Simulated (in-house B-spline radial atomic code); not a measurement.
**Re⁶³⁺: ionisation energy by several methods**

How far do functionals differ on the ionisation energy of Re⁶³⁺? Each run solves Re⁶³⁺ and then the next ion ([Ne] 3s1).

Method: Dirac-Coulomb, several functionals; spherical all-electron atom at the radial basis limit. Code: in-house B-spline radial atomic code version 1.

**1. The system**

* element: rhenium (Z = 75)
* charge: +63
* electrons: 12
* configuration: [Ne] 3s2
* nucleus: Fermi, rms radius 5.370 fm

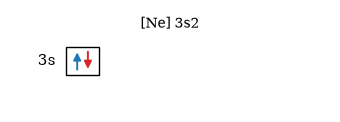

Outer shells as boxes.

**2. AM05, a GGA**

The run's settings:

```ini
Z = 75
electrons = 12.0
configuration = [Ne] 3s2
hamiltonian = dirac
method = am05
spin_polarised = False
nucleus = fermi
rms_radius = 5.3698
mass_number = 187
atomic_mass = 186.955752217
speed_of_light = 137.035999084
```

Main fields of the result record, rounded:

```text
status: converged
scf [iteration, energy, orbital gradient]:
  - [1, -11907.2952919, 10.9]
  - [2, -11940.0130702, 0.609]
  - [3, -11940.1032524, 0.286]
  - [4, -11940.1232399, 0.135]
  - [5, -11940.1288989, 0.00797]
  - [6, -11940.1289192, 1.45e-06]
  - [7, -11940.1289192, 3.04e-08]
energy [hartree]: {"total": -11940.1289192, "kinetic": 13934.7466853, "nuclear": -26704.075151, "coulomb": 969.734897224, "xc": -140.535350734}
breit [hartree]: {"gaunt": 15.40372, "retardation": -1.351324, "frequency_dependence": -0.2814083}
qed [hartree]: {"self_energy": 14.57394, "uehling": -2.806825, "wichmann_kroll": 0.1135905}
recoil [hartree]: 0.02645721
total_with_corrections [hartree]: -11914.4507752
orbitals [hartree, bohr; first row names the columns]:
  - ["name", "occ", "eps", "<r>", "<r^2>", "<1/r>", "r_max", "density_at_nucleus", "small_component", "breit_shift", "self_energy", "hyperfine_A/g_I (MHz)"]
  - ["1s1/2", 2.0, -2826.4704, 0.018038, 0.00044786, 88.697, 0.011244, 591630.0, 0.080177, 8.8817, 5.8692, 173850000.0]
  - ["2s1/2", 2.0, -643.92949, 0.074546, 0.0066182, 21.956, 0.064289, 87767.0, 0.018705, 1.0288, 0.88899, 24295000.0]
  - ["2p1/2", 2.0, -627.3597, 0.061502, 0.004695, 21.873, 0.047607, 5603.5, 0.018686, 1.7009, 0.062767, 7777000.0]
  - ["2p3/2", 4.0, -572.80249, 0.069243, 0.0058128, 18.306, 0.054402, "-", 0.016929, 1.09, 0.1087, 835050.0]
  - ["3s1/2", 2.0, -264.30262, 0.17963, 0.036916, 8.9047, 0.17182, 23985.0, 0.0074525, 0.26107, 0.2486, 6574600.0]
sum_r [bohr^k]: {"-1": 356.0865, "1": 0.9444103, "2": 0.1206064}
density_at_nucleus [bohr^-3]: 1417980.0
radius_at_0.001 [bohr]: 0.5117
radius_enclosing [bohr]: {"0.5": 0.06206, "0.9": 0.1692, "0.99": 0.2788}
slater [hartree]:
  F0(2p1/2,2p1/2): 14.86
  F0(2p1/2,2p3/2): 13.903
  G2(2p1/2,2p3/2): 6.098
  F0(2p1/2,3s1/2): 6.6577
  G1(2p1/2,3s1/2): 0.69794
  F0(2p3/2,2p3/2): 13.144
  F2(2p3/2,2p3/2): 6.2664
  F0(2p3/2,3s1/2): 6.5156
  G1(2p3/2,3s1/2): 0.68064
  F0(3s1/2,3s1/2): 4.9977
ionisation_energy [hartree]: 266.560225
ionisation_energy_with_corrections [hartree]: 266.121879
```

Run time: 0.5 s. Hardware: 1 thread, shared host.

The run also solves the next ion with the same method; the record keeps the difference, ionisation_energy. radius_at_0.001 is where the density falls to 0.001 electrons per bohr³.

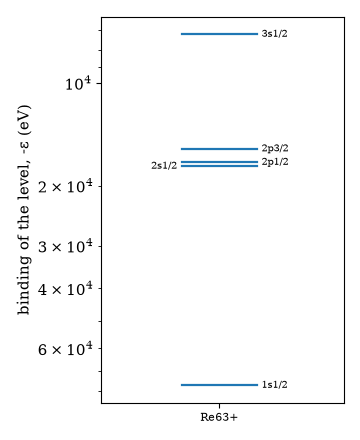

Orbital energies of this run on a logarithmic scale.

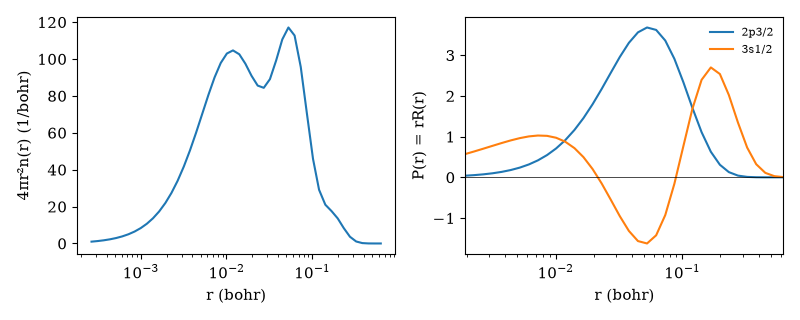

Radial density (left) and the radial functions of 2p3/2, 3s1/2 (right).

On the record's full grid the radial density has clear maxima near r = 0.012, 0.053 bohr.

X-ray form factor of the spherical density:

```csv
sinθ/λ (1/Å),f (electrons)
0,12.000
0.1,11.991
0.2,11.965
0.3,11.921
0.4,11.860
0.6,11.689
0.8,11.460
1,11.180
1.4,10.505
1.8,9.744
2.5,8.401
4,6.066
6,3.887
```

**3. LDA (PW92)**

Changes to the settings of step 2:

```diff
@@ -4,3 +4,3 @@
 hamiltonian = dirac
-method = am05
+method = lda,pw
 spin_polarised = False
```

From the record:

```text
status: converged
iterations: 7
energy [hartree]: {"total": -11938.8303858, "kinetic": 13932.7039402, "nuclear": -26702.0026415, "coulomb": 969.696429448, "xc": -139.22811398}
breit [hartree]: {"gaunt": 15.40218, "retardation": -1.351519, "frequency_dependence": -0.2814061}
qed [hartree]: {"self_energy": 14.56859, "uehling": -2.80563, "wichmann_kroll": 0.1135533}
recoil [hartree]: 0.02645232
total_with_corrections [hartree]: -11913.1581675
orbitals [hartree, bohr; first row names the columns]:
  - ["name", "occ", "eps", "<r>"]
  - ["1s1/2", 2.0, -2826.3274, 0.01804]
  - ["2s1/2", 2.0, -643.86869, 0.074563]
  - ["2p1/2", 2.0, -627.38171, 0.061503]
  - ["2p3/2", 4.0, -572.81538, 0.069249]
  - ["3s1/2", 2.0, -264.34325, 0.17961]
sum_r [bohr^k]: {"-1": 356.0588, "1": 0.9444371, "2": 0.1206103}
ionisation_energy [hartree]: 266.629486
ionisation_energy_with_corrections [hartree]: 266.191043
```

It took 0.28 s on 1 thread, shared host.

**4. BP86, a GGA**

Changes to the settings of step 3:

```diff
@@ -4,3 +4,3 @@
 hamiltonian = dirac
-method = lda,pw
+method = b88,p86
 spin_polarised = False
```

From the record:

```text
status: converged
iterations: 7
energy [hartree]: {"total": -11950.1043833, "kinetic": 13949.6932839, "nuclear": -26719.3662512, "coulomb": 970.149779174, "xc": -150.581195242}
breit [hartree]: {"gaunt": 15.42308, "retardation": -1.352573, "frequency_dependence": -0.2818843}
qed [hartree]: {"self_energy": 14.59938, "uehling": -2.812352, "wichmann_kroll": 0.1137825}
recoil [hartree]: 0.02648043
total_with_corrections [hartree]: -11924.388476
orbitals [hartree, bohr; first row names the columns]:
  - ["name", "occ", "eps", "<r>"]
  - ["1s1/2", 2.0, -2828.922, 0.018027]
  - ["2s1/2", 2.0, -644.4024, 0.074507]
  - ["2p1/2", 2.0, -627.72807, 0.061477]
  - ["2p3/2", 4.0, -573.09138, 0.069222]
  - ["3s1/2", 2.0, -264.46409, 0.17956]
sum_r [bohr^k]: {"-1": 356.2905, "1": 0.9440406, "2": 0.1205174}
ionisation_energy [hartree]: 266.741398
ionisation_energy_with_corrections [hartree]: 266.302395
```

It took 0.29 s on 1 thread, shared host.

**5. Results**

| method | rung | total energy (hartree) | ΔSCF (eV) | with Breit, QED, recoil (eV) | −ε highest (eV) | corrected ΔSCF less tabulated (eV) |
| --- | --- | --- | --- | --- | --- | --- |
| LDA (PW92) | LDA | -11938.8304 | 7255.36 | 7243.43 | 7193.15 (3s1/2) | +13.43 |
| AM05 | GGA | -11940.1289 | 7253.47 | 7241.55 | 7192.04 (3s1/2) | +11.55 |
| BP86 | GGA | -11950.1044 | 7258.40 | 7246.46 | 7196.43 (3s1/2) | +16.46 |

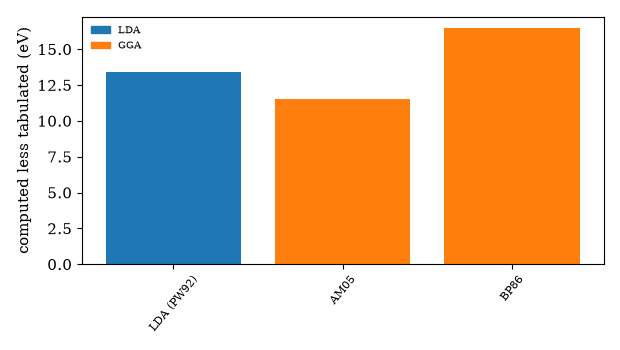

Error of each method against the tabulated value; one colour a rung.

What this shows: The tabulated ionisation energy is 7230 ± 19 eV (tabulated theoretical; NIST Atomic Spectra Database). AM05 comes nearest (+11.55 eV) and BP86 is farthest (+16.46 eV, 0.23 %). The table's own uncertainty is as large as these misses, so the order means little. All methods miss on the same side by much the same amount, which points to something that they share. Open shells are averaged (over orientations, and over spins where the run is restricted), while tables refer to the lowest levels.

Members of this set that are not shown: 1 used exact exchange with fractional occupations of an open shell, which is unsound here.

What each method cost (CPU seconds, one thread, shared host; runs marked * also made radial tables):

| method | CPU time | miss (eV) |
| --- | --- | --- |
| LDA (PW92) | 0.28 s | +13.43 |
| BP86 | 0.29 s | +16.46 |
| AM05* | 0.5 s | +11.55 |
